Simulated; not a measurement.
**Single-point calculation, with input and output: N**

The run: single-point calculation of N (I4/mmm, 1 atom in the cell). Method and program: DFT PBE, scalar-relativistic, plane waves, PAW, no spin polarisation.

The structure derives from a Materials Project entry. It belongs to a series of runs on one base structure; here: a random strain and shift of atoms, as far as a chosen symmetry allows. Figures and captions count atoms from 1; the log counts them from 0 in places.

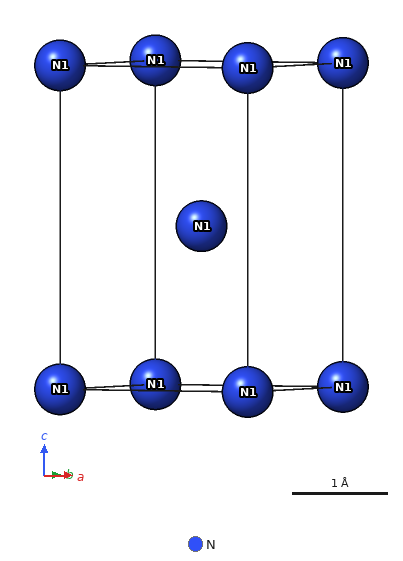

Fig. 1: The structure as given in the input (ball-and-stick view of the cell 2 times as large as that of the calculation, set on its symmetry axes, seen at an oblique angle; atoms are numbered from 1 in the order of the input).

### Input
```yaml
crystal:
  lattice:
    - [0.0, 1.5657729363, 1.5657729363]
    - [1.7056157112, 0.0, 1.5657729363]
    - [1.7056157112, 1.5657729363, 0.0]
  atoms:
    - { symbol: "N", position: [0.0, 0.0, 0.0] }
basis:
  ecutwfc: 420
kpoints:
  mp_grid: { grid: [20, 20, 20] }
hamiltonian:
  xc: pbe
scf:
  occupations: { method: gaussian, width: 0.1 }
output:
  forces: true
  stress: true
  eigenvalues: true
  populations: true
```

Hardware: 1 thread of an x86-64 CPU, shared host.

Launched with:
```bash
dft run input.yaml --threads 1 --pin off --max-ram 1331MiB --backend cpu --events-out ev --progress --plain --runs-dir out
```

### The program's output
```
Engine: dft, x86_64-unknown-linux-gnu
Pseudopotentials: kind: paw
Pseudopotential: N, paw, valence charge 5, recommended cutoff 420 eV (normal), N.paw
Functional definition: PBE
  parameter kappa = 0.804
  parameter beta = 0.06672455060314922
  exchange = pbe_x(kappa = kappa, mu = beta*pi^2/3)
  correlation = pbe_c(beta = beta)
Crystal: 1 atoms, lattice volume = 8.363 Å³
Basis set: ecut = 420 eV, 169 PW (Γ), exchange–correlation on 30×32×32 points (8 copies of the dense FFT grid, shifted against one another)
Bands: 7, of which v1, the nominal top of the filled ones, is band 3 counted from 1 (2 counted from 0)
Symmetry: 16 space group operations
Space group: I4/mmm (ITA 139), of the structure as read, at distance tolerance 2.0e-5 Å
k-points: 641 of 8000
Non-local potential: N, projectors of the file, l = 0: 2, l = 1: 2, l = 2: 1
PAW form: soft (Blöchl's): semilocal exchange-correlation on the pseudo side does not see the compensation charge
PAW one-centre angular grid: N, 110 points (default); XC on 64 Gauss nodes
Initial density: superposition of atomic densities (neutral atoms: chi_scale 0, normalization atom), corrected by the library's trained network
Initial wavefunctions: pseudopotential atomic-orbital guess
Functional: x = pbe(κ = 0.804, μ = 0.2195149727645171), c = pbe(β = 0.06672455060314922)
SCF iter   1: F=—  HF=-379.446664 eV  |F-HF|=—  |Δ(HF+E_count)|=         —  Δρ=3.29e-3  dr2=3.47e-4  ethr=1.77e-3  ⟨swp⟩=5.1  Hψ=31834  notcnv=0
preconditioner: auto → none  [metal: Δε(μ)=0.003 eV  Ē_g=23.385 eV  σ=0.100 eV  W_gap=0.01  n_scr=0 (ndim 8)  ℏωp=28.7 eV  f_vac=0.000  D(μ)=0.82/eV (n_scr^D=14)]
SCF iter   2: F=—  HF=-379.446553 eV  |F-HF|=—  |Δ(HF+E_count)|=   1.11e-4  Δρ=1.55e-3  dr2=8.25e-5  ethr=6.95e-6  ⟨swp⟩=1.4  Hψ=9903  notcnv=0
SCF iter   3: F=—  HF=-379.446550 eV  |F-HF|=—  |Δ(HF+E_count)|=   2.75e-6  Δρ=6.90e-4  dr2=1.36e-5  ethr=1.65e-6  ⟨swp⟩=1.3  Hψ=4466  notcnv=0
SCF iter   4: F=—  HF=-379.446562 eV  |F-HF|=—  |Δ(HF+E_count)|=   1.18e-5  Δρ=9.11e-5  dr2=3.34e-7  ethr=2.72e-7  ⟨swp⟩=2.4  Hψ=5597  notcnv=0
iter 5 did not close the SCF: its close was put off for the readings that it lacked (scf_convergence_deferred on its scf_iter line)
SCF iter   5: F=-379.446562 eV  HF=-379.446562 eV  |F-HF|=5.31e-10  |Δ(HF+E_count)|=   1.86e-7  Δρ=5.81e-6  dr2=1.33e-9  ethr=6.67e-9  ⟨swp⟩=2.3  Hψ=5769  notcnv=0
SCF iter   6: F=-379.446562 eV  HF=-379.446562 eV  |F-HF|=1.48e-12  |Δ(HF+E_count)|=  8.66e-10  Δρ=2.39e-7  dr2=1.49e-12  ethr=2.67e-11  ⟨swp⟩=1.9  Hψ=15333  notcnv=0
SCF 1 converged in 6 iterations: F = -379.446562 eV  dr2 = 1.49e-12
  greatest PAW one-centre occupation: 0.878 electrons in one spin orbital (limit 2), on the N atom at site 0 (counted from 0), in its partial waves of l = 0
```

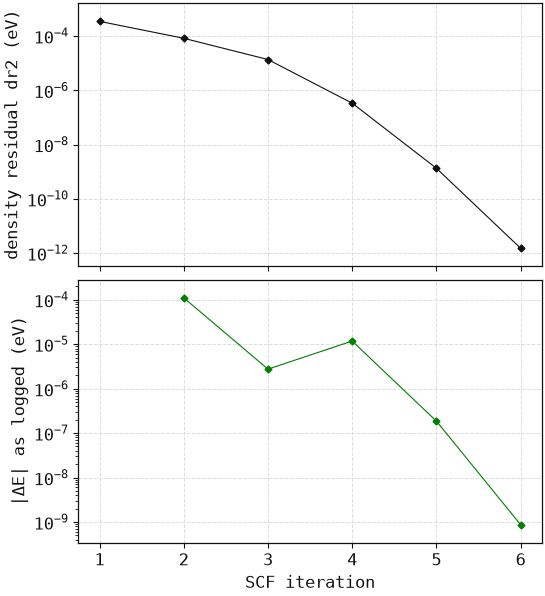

Fig. 2: Convergence of the self-consistent field: density residual dr2 and size of the energy change against the SCF iteration. The residual falls at every step.

```
SCF converged after 6 iterations
Free energy (F): -379.446562 eV
Harris-Foulkes:  -379.446562 eV  (|F-HF|=1.48e-12)
Internal energy: -379.442481 eV  (E = F + TS)
E sigma→0 (E₀):  -379.444522 eV
Entropy (-TS):   -0.004081 eV (-4.081 meV/atom)
Fermi energy:    6.690060 eV
--- Per-component energies (eV) ---
  E_band       = -2.719997
  E_kinetic    = 116.935266
  E_local      = -133.840057  (includes V_loc(G=0)·N_el)
  E_nonlocal   = 47.816840
  E_hartree    = 27.333176
  E_xc         = -56.847017
  E_vxc        = -72.047189  (∫ρ·V_xc dr)
  E_paw        = -124.765255  (= ΣΔE_a)
  E_vpaw       = -16.251269  (= ΣTr[D̂ρ^β])
  E_aug_tail   = 0.000071  (compensation charges beyond the density's cutoff)
  E_ewald      = -256.075505
  E_smearing   = -0.004081  (= −TS)
  E_closure    = 0.000000  (closes the sum)
  Σ components = -379.446562   (vs F -379.446562, Δ=0.00e0)
--- Forces (eV/Å), atoms counted from 1 ---
  atom   1  N      0.00000000     0.00000000     0.00000000
  max |Σ_I F_I| component: 5.39e-33 eV/Å
--- Stress (GPa, compression-positive) ---
       -2.017678      -0.000000       0.000000
       -0.000000     -21.057711      -0.000000
        0.000000       0.000000     -21.057711
  P = ⅓ Tr σ = -14.7110 GPa (-147.110 kbar)
--- Band table (eV; the first three rows and the last of 641) ---
  k-point 0: bands = ["-12.2052", "10.0395", "10.2878", "10.2878", "27.7408", "36.6810", "37.8231"]
  k-point 1: bands = ["-12.1223", "9.9178", "10.1457", "10.2720", "27.8353", "36.2770", "37.2627"]
  k-point 2: bands = ["-11.8746", "9.3333", "9.9664", "10.2274", "28.0922", "34.7150", "37.2425"]
  k-point 640: bands = ["-3.6032", "3.1465", "3.1465", "5.9956", "23.8343", "31.1896", "31.1896"]
--- Löwdin populations: 1 site ---
  site symbol       q [e]
     0      N      4.9884
  spilling = 0.002328 (of n_electrons = 5.000000)
```

### Summary

- outcome: converged
- space group (tolerance 0.01 Å): I4/mmm (139)
- electrons treated: 5
- free energy: −379.4466 eV
- Fermi energy: 6.690 eV
- gap on the k-point mesh: none (metallic)
- pressure: −14.71 GPa
- largest force (length of the vector): under 0.001 eV/Å
- wall time: 7.6 s
- peak memory: 0.33 GiB

### Notes

The cell holds an odd number of electrons but the run has no spin polarisation, so it comes out as a metal.
